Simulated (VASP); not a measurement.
# Structure of Au

Au (space group P6₃/mmc, No. 194), a = 2.867 Å and c = 4.773 Å. The picture shows the structure after relaxing cell and atoms with PBEsol in VASP.

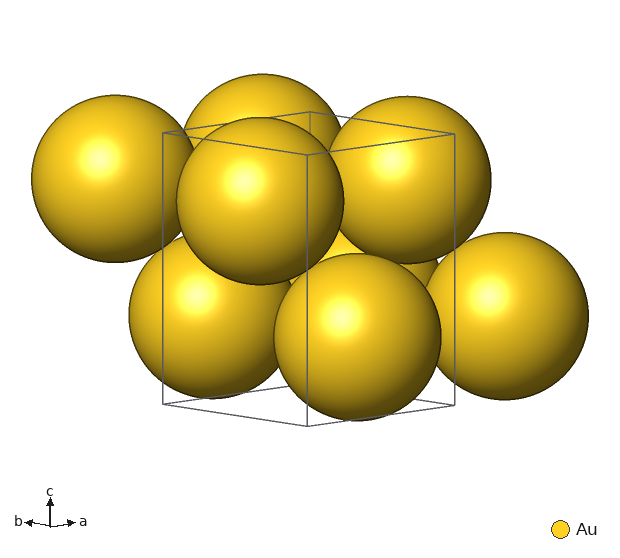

Balls are drawn so that nearest neighbours touch.

Each Au has twelve Au neighbours, 2.87–2.90 Å away, at the corners of an anticuboctahedron.

The conventional cell holds 2 formula units in 34.0 Å³, which makes a density of 19.26 g/cm³. The relaxed cell's volume is 4.4 % smaller than the measured one. Au normally takes another structure (Fm3̄m).

The underlying crystal structure is not the ambient form of Au, or its cell was measured under non-ambient conditions.

Measured cost: 59 s on 2 MPI ranks of Intel Xeon Platinum 8488C (Sapphire Rapids), shared host (VASP, cell relaxation, PBEsol, Au, 2 atoms, k-mesh 13×13×7, cutoff 400 eV).
